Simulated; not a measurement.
# H_O (0) in a 96-atom cell of SiO2 (P4_2/mnm), part 2 of 2

Aim: the structure, spin and electronic states of H_O in SiO2 (P4_2/mnm) with charge 0. The model is a cell of 96 host atoms with 1 O taken out and 1 H put in.

Plane-wave PAW DFT, r2SCAN; relaxation and single points of a defect supercell.

So far: Starting point; Relaxation, r2SCAN.

## Step 2: Relaxation, r2SCAN (continued)

Level of this step: plane-wave PAW DFT, r2SCAN; relaxation of all atoms of a defect supercell; PAW set soft_1.

Step by step:

| step | energy less that of the first step (eV) | largest force component (eV/Å) |
| --- | --- | --- |
| 1 | 0.0000 | 3.2970 |
| 2 | -2.1923 | 2.2081 |
| 3 | -3.5132 | 0.6131 |
| 4 | -3.6955 | 0.6317 |
| 5 | -3.7772 | 0.5561 |
| 6 | -3.8073 | 0.1020 |
| 7 | -3.8128 | 0.0396 |
| 8 | -3.8132 | 0.0066 |

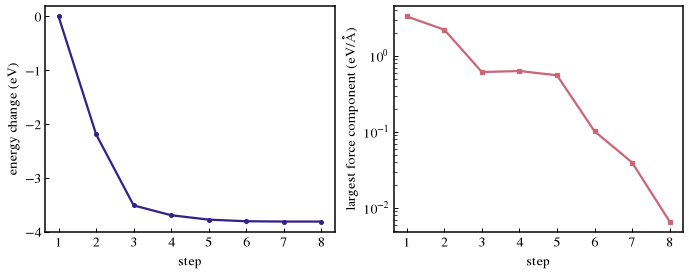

Energy and largest force along the relaxation.

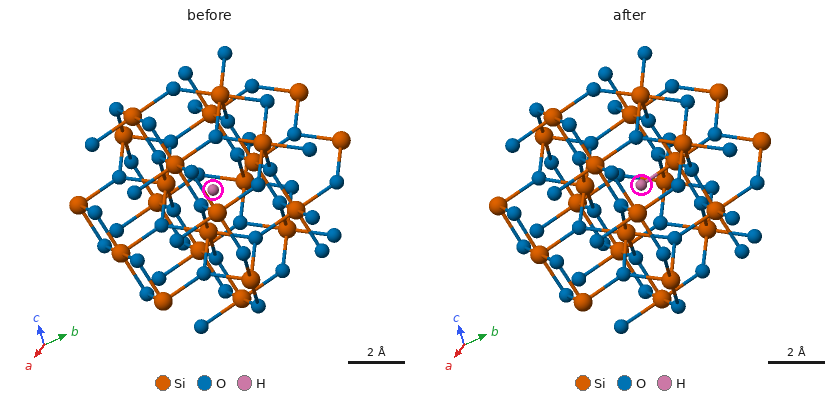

Before and after: the atoms that start within 5 Å of the centre. H81, which moves most, is ringed if it is among them.

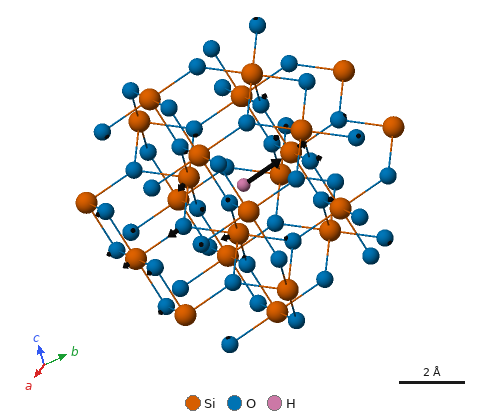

Displacements in the relaxation from the typed sites near the centre, exaggerated, the mean shift taken out; the longest in the cell stands for 0.36 Å.

The atoms that moved most (Å, from the sites as typed, ahead of the random displacement, the mean shift of all atoms taken out):

| atom | dx | dy | dz | length |
| --- | --- | --- | --- | --- |
| H81 | 0.255 | -0.256 | -0.002 | 0.361 |
| O83 | -0.079 | 0.079 | 0.000 | 0.112 |
| Si28 | 0.065 | -0.065 | 0.000 | 0.092 |
| Si74 | -0.056 | 0.056 | -0.028 | 0.083 |
| Si85 | -0.055 | 0.055 | 0.028 | 0.083 |
| Si52 | -0.046 | 0.046 | 0.000 | 0.064 |
| O30 | 0.024 | -0.041 | -0.024 | 0.053 |
| O55 | 0.040 | -0.023 | 0.023 | 0.052 |

The largest force component ends at 0.0066 eV/Å, within the tolerance of 0.02 eV/Å. The energy fell by 3.81 eV, counted from the randomly displaced start.

Neighbours of H81 at the end:

| atom | distance (Å) |
| --- | --- |
| Si28 | 1.543 |
| Si85 | 2.054 |
| Si74 | 2.057 |
| O44 | 2.328 |
| O30 | 2.328 |
| O53 | 2.329 |
| O55 | 2.330 |
| O22 | 2.665 |
| O82 | 2.669 |
| O89 | 2.684 |
| O79 | 2.684 |
| O80 | 2.686 |
| O78 | 2.687 |

## Step 3: Single point on the relaxed structure

The relaxed structure is kept and the sampling changed to a 2×2×2 shifted mesh. This run also reports how far each state near the gap is spread, and the spin density at the nuclei.

The sampling is now a 2×2×2 shifted mesh.

q0_M1.point/input.yaml

```yaml
crystal:
  checkpoint: "../q0_M1.relax.run"
  host: checkpoint
basis:
  ecutwfc: 500
  xc_grid: 2
hamiltonian:
  xc: r2scan
  pseudopotentials: { kind: paw, paw: { folder: soft_1 } }
kpoints:
  mp_grid: { grid: [2, 2, 2], shift: [0.5, 0.5, 0.5] }
magnetization:
  spin_polarized: true
  initial_magnetization: 1
  spin_locking: { lock_magnetization: hard }
scf:
  occupations: { method: fermi_dirac, width: 0.01 }
  max_iter: 60
output:
  forces: true
  eigenvalues: true
  charged_corrections:
    epsilon: [3.41, 3.41, 3.58]
    static_epsilon: [11.6, 11.6, 9.01]
    defect_position: [0.528052, 0.721948, 0.375]
  eigenstates: { localisation: true }
  populations: true
  efg: {}
checkpoint:
  read: "../q0_M1.relax.run"
  write: "../q0_M1.point.run"
  compress: false
  write_wavefunctions: false
  write_every: 100000
```

The run is started by

```sh
dft run input.yaml --threads 8 --pin off --max-ram 22609MiB --backend cpu --events-out ev --progress --plain --runs-dir out
```

Numbers of over 12 decimals in the logs are rounded to 6 here.

Log:

```text
[...]
crystal.checkpoint: the structure is that of <dir>, a `relax` run, at its step 8: its result, under r2scan at a charge of 0 e; 96 atoms read, 0 with a starting moment; crystal.structure_sha256 for this input is
[...]
Crystal: 96 atoms, lattice volume = 747.688 Å³
Basis set: ecut = 500 eV, 18959 PW (Γ), exchange–correlation on 150×150×180 points (8 copies of the dense FFT grid, shifted against one another)
Bands: 350, of which v1, the nominal top of the filled ones, is band 254 counted from 1 (253 counted from 0)
Symmetry: 1 space group operations
[...]
k-points: 4 of 8 (time reversal used)
[...]
Stability of the state it starts from, as read at its close in the collinear treatment: not read, because the mixer in use, unlike msr1, does not test its closes by its own steps (another_mixer); its run was given moments
Starting moments: Σ|m| = 1 μB on 96 of 96 sites; this step starts from the density that it was given
[...]
SCF iter   8: F=-56391.645085 eV  HF=-56391.645085 eV  |F-HF|=1.67e-10  |Δ(HF+E_count)|=   1.24e-8  Δρ=6.22e-7 (↑6.22e-7 ↓6.13e-7)  dr2=5.98e-9  dr2_τ=1.19e-10  dr2_m=2.50e-11  M=1.000 μB ∫|m|=1.104 μB  ethr=8.04e-12  ⟨swp⟩=3.0  Hψ=6366  notcnv=0
SCF 1 converged in 8 iterations: F = -56391.645085 eV  dr2 = 5.98e-9
[...]
this state was not tested for a lower state beside it, because the mixer in use, unlike msr1, does not test its closes by its own steps (another_mixer; see scf.mixing.algorithm and scf.lower_state_search)
SCF converged after 8 iterations
Magnetization: 1.0000 μB (254.0000 up, 253.0000 down)
Absolute magnetization: 1.1066 μB (∫|ρ↑−ρ↓|, with the PAW one-centre terms)
[...]
Per-site moments (μB) at R_I (Å): [(0.000107731, 0.727098), (-5.436049929443854e-6, 0.721910), (3.6085320635824074e-6, 0.727300), [... 93 left out ...]
Free energy (F): -56391.645085 eV
[...]
Internal energy: -56391.645085 eV  (E = F + TS)
E sigma→0 (E₀):  -56391.645085 eV
Fermi energy:    14.293768 (↑ 14.561746, ↓ 12.482418) eV
[...]
--- Forces (eV/Å), atoms counted from 1 ---
  atom   1  Si    -0.00291076     0.00075535     0.00286109
  atom   2  Si    -0.00208185    -0.00181498    -0.00077955
  [... 25 atoms left out ...]
  atom  28  Si     0.01482298    -0.01383919    -0.00016102
  [... 24 atoms left out ...]
  atom  53  O      0.00879487    -0.01233654    -0.00699340
  [... 20 atoms left out ...]
  atom  74  Si    -0.00428916     0.00130696     0.00356376
  [... 3 atoms left out ...]
  atom  78  O     -0.02427035    -0.03077786    -0.00343036
  atom  79  O      0.02512012     0.02964498     0.00404575
  atom  80  O      0.01123083     0.00431762    -0.00164252
  atom  81  H     -0.01787670     0.01958471     0.00264830
  [... 1 atom left out ...]
  atom  83  O     -0.00378429     0.00240890     0.00246115
  [... 1 atom left out ...]
  atom  85  Si    -0.00064481     0.00123544    -0.00735428
  [... 3 atoms left out ...]
  atom  89  O      0.00040246    -0.00756761     0.00179706
  [... 7 atoms left out ...]
  max |Σ_I F_I| component: 6.36e-4 eV/Å
--- PAW observables at the nuclei: V_zz in 10²¹ V/m², potentials from the cell's mean, atoms counted from 1 ---
  [... 54 lines on atoms farther from the defect left out ...]
  atom  28  Si V_zz =    -4.489638   η = 0.1671   by run symmetry: allowed
            electrostatic potential = -1361.139378 V   contact ρ = 12846.532070 e/Å³   contact ρ_s (e/Å³): all electrons +4.585685, valence +4.543913
  [... 48 lines on atoms farther from the defect left out ...]
  atom  53  O  V_zz =   -10.730886   η = 0.2600   by run symmetry: allowed
[...]
atom  74  Si V_zz =    -1.764542   η = 0.5410   by run symmetry: allowed
[...]
atom  78  O  V_zz =   -11.117995   η = 0.2563   by run symmetry: allowed
[...]
atom  79  O  V_zz =   -11.121571   η = 0.2570   by run symmetry: allowed
[...]
atom  80  O  V_zz =   -11.123077   η = 0.2571   by run symmetry: allowed
[...]
atom  81  H  V_zz =    +0.815608   η = 0.4763   by run symmetry: allowed
[...]
atom  83  O  V_zz =   -11.111140   η = 0.2223   by run symmetry: allowed
[...]
atom  85  Si V_zz =    -1.744010   η = 0.5403   by run symmetry: allowed
[...]
atom  89  O  V_zz =   -11.126733   η = 0.2583   by run symmetry: allowed
[...]
--- Band table (eV; the first three rows and the last of 8) ---
[...]
[... further k-points left out ...]
--- Löwdin populations: 96 sites ---
  site symbol       q [e]    m [muB]
     0     Si      2.3435     0.0013
     1     Si      2.3373     0.0006
  [... 25 atoms left out ...]
    27     Si      2.5533     0.2057
  [... 24 atoms left out ...]
    52      O      6.7388     0.0224
  [... 20 atoms left out ...]
    73     Si      2.5200     0.2164
  [... 3 atoms left out ...]
    77      O      6.7281     0.0130
    78      O      6.7281     0.0128
    79      O      6.7282     0.0129
    80      H      1.1701     0.0018
  [... 1 atom left out ...]
    82      O      6.7269     0.0751
  [... 1 atom left out ...]
    84     Si      2.5190     0.2140
  [... 3 atoms left out ...]
    88      O      6.7282     0.0128
  [... 7 atoms left out ...]
  spilling = 0.012004 (of n_electrons = 507.000000)
```

It took 3.5 min on 8 threads of Arm Neoverse V2, shared host; peak memory 11 GiB; 24 min of CPU time.

Under r2SCAN at a 2×2×2 shifted mesh the largest force component on this structure is 0.03 eV/Å.

States next to the filling edge at the first k-point, on the run's own zero (eigenstates.tsv). The participation number counts the atoms that a state is spread over, of 96; bands count from 0.

| spin | band | energy (eV) | occupation | participation | largest share on | share |
| --- | --- | --- | --- | --- | --- | --- |
| down | 247 | 8.997 | 1.00 | 49.5 | O65 | 0.04 |
| down | 248 | 9.094 | 1.00 | 48.8 | O35 | 0.04 |
| down | 249 | 9.138 | 1.00 | 44.3 | O30 | 0.05 |
| down | 250 | 9.174 | 1.00 | 28.4 | O44 | 0.09 |
| down | 251 | 9.340 | 1.00 | 55.9 | O30 | 0.04 |
| down | 252 | 9.853 | 1.00 | 63.9 | O21 | 0.02 |
| down | 253 | 15.158 | 0.00 | 9.0 | H81 | 0.23 |
| down | 254 | 16.358 | 0.00 | 9.6 | Si74 | 0.18 |
| down | 255 | 17.014 | 0.00 | 87.3 | Si3 | 0.02 |
| down | 256 | 18.070 | 0.00 | 80.5 | Si13 | 0.03 |
| down | 257 | 18.324 | 0.00 | 63.3 | Si4 | 0.05 |
| up | 248 | 9.059 | 1.00 | 39.7 | O35 | 0.05 |
| up | 249 | 9.108 | 1.00 | 51.9 | O18 | 0.03 |
| up | 250 | 9.146 | 1.00 | 45.7 | O44 | 0.05 |
| up | 251 | 9.316 | 1.00 | 61.7 | O48 | 0.03 |
| up | 252 | 9.845 | 1.00 | 63.6 | O21 | 0.02 |
| up | 253 | 13.475 | 1.00 | 8.5 | H81 | 0.24 |
| up | 254 | 15.666 | 0.00 | 7.9 | Si85 | 0.21 |
| up | 255 | 16.974 | 0.00 | 87.9 | Si3 | 0.02 |
| up | 256 | 18.054 | 0.00 | 81.8 | Si4 | 0.02 |
| up | 257 | 18.287 | 0.00 | 61.4 | Si4 | 0.05 |
| up | 258 | 18.379 | 0.00 | 66.4 | Si1 | 0.04 |

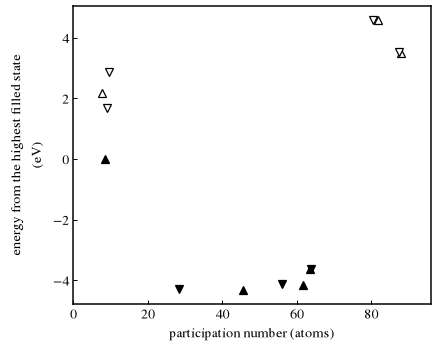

States next to the filling edge at the first k-point: energy against spread. Filled marks are occupied, open marks empty; triangles up and down are the spins.

Under r2SCAN at the first k-point of a 2×2×2 shifted mesh, the highest filled state is spin up, spread over 9 of 96 atoms, and the lowest empty one, 1.68 eV above it, is spin down, spread over 9 of 96 atoms.

Löwdin populations of the atoms near the centre, and their excess over far atoms of the same element, which can also hold differences between inequivalent host sites (the log counts sites from 0):

| atom | distance from the centre (Å) | electrons | excess |
| --- | --- | --- | --- |
| H81 | 0.36 | 1.170 | - |
| Si74 | 1.79 | 2.520 | 0.179 |
| Si85 | 1.79 | 2.519 | 0.178 |
| Si28 | 1.90 | 2.553 | 0.212 |
| O83 | 2.41 | 6.727 | -0.007 |
| O80 | 2.50 | 6.728 | -0.006 |
| O78 | 2.50 | 6.728 | -0.006 |
| O79 | 2.50 | 6.728 | -0.006 |

The largest moments in the atoms' spheres: O83 0.07, H81 0.07, Si74 0.05, Si85 0.05, Si28 0.04, O30 0.02 μB.

Contact couplings A = (2/3) μ0 ge μB gN μN ρs / (2S h), for each element's most abundant magnetic isotope:

| atom | isotope | distance from the centre (Å) | contact spin density (e/Å³) | A (MHz) |
| --- | --- | --- | --- | --- |
| Si28 | 29Si | 1.90 | 4.59 | -603.9 |
| Si74 | 29Si | 1.79 | 3.67 | -483.2 |
| Si85 | 29Si | 1.79 | 3.62 | -477.3 |
| O83 | 17O | 2.41 | 1.99 | -178.6 |
| Si52 | 29Si | 4.17 | 0.715 | -94.2 |
| H81 | 1H | 0.36 | 0.139 | 92.0 |
| O80 | 17O | 2.50 | 0.353 | -31.7 |
| O78 | 17O | 2.50 | 0.353 | -31.7 |
| O89 | 17O | 2.50 | 0.349 | -31.3 |
| O79 | 17O | 2.50 | 0.348 | -31.3 |

From the caveats of place-levels on the r2SCAN run of this state at a 2×2×2 shifted mesh, each cut to its opening words:

- charge 0 (1 μB): flagged: stability check not made

## Step 4: Results

| Property | Result |
| --- | --- |
| charge | 0 |
| total moment | 1.00 μB, locked in the input |
| energy gained in the first finished relaxation of this state as set up | 3.81 eV, from the randomly displaced start |
| largest displacement from the ideal sites | 0.36 Å |
| neighbours of H81 | Si 1.54, Si 2.05, Si 2.06, O 2.33, O 2.33, O 2.33, O 2.33 Å |
| move of H81 off its site | 0.36 Å |
| highest filled state at the first k-point | spin up, spread over 9 of 96 atoms |
| lowest empty state at the first k-point | 1.68 eV above it, spin down, spread over 9 of 96 atoms |
| largest contact hyperfine coupling | -604 MHz (29Si, Si28) |

**Reading.** At charge 0 the cell relaxes by 3.81 eV from its start (a figure that depends in part on that start) in its first finished relaxation; after the last one (r2SCAN) atoms stand up to 0.36 Å from the ideal sites; at the first k-point the highest filled state is spread over 9 of 96 atoms and the lowest empty one lies 1.68 eV above it. place-levels (r2SCAN) holds charge 0 at 1 μB, and puts (+1/0) at 4.54 eV (no change of the lowest state) and (0/−1) at 4.25 eV (no change of the lowest state) above the valence top, with a gap of 6.53 eV. The energy fell by 3.813 eV from the randomly displaced start; against the sites as typed, H81 ends farthest off, by 0.36 Å, once the mean shift is taken out. Limits: r2SCAN makes the gap too small and tends to spread out bound carriers.

[Logs are printed without paths, hosts, clocks, repeated set-up lines and the standing remarks that a program may print on its own settings, such as how far it seeks lower states.]

[Hosts, paths, dates, database ids (printed as entryN), source tags and the programs' standing remarks are cut or masked in the printed files.]

[A defect's name tells the site on which it was built; relaxed atoms can leave that site.]

[For some hosts the program warned that the k-mesh of the response run may be too coarse for force constants and the static dielectric constant; such warnings are not shown here.]
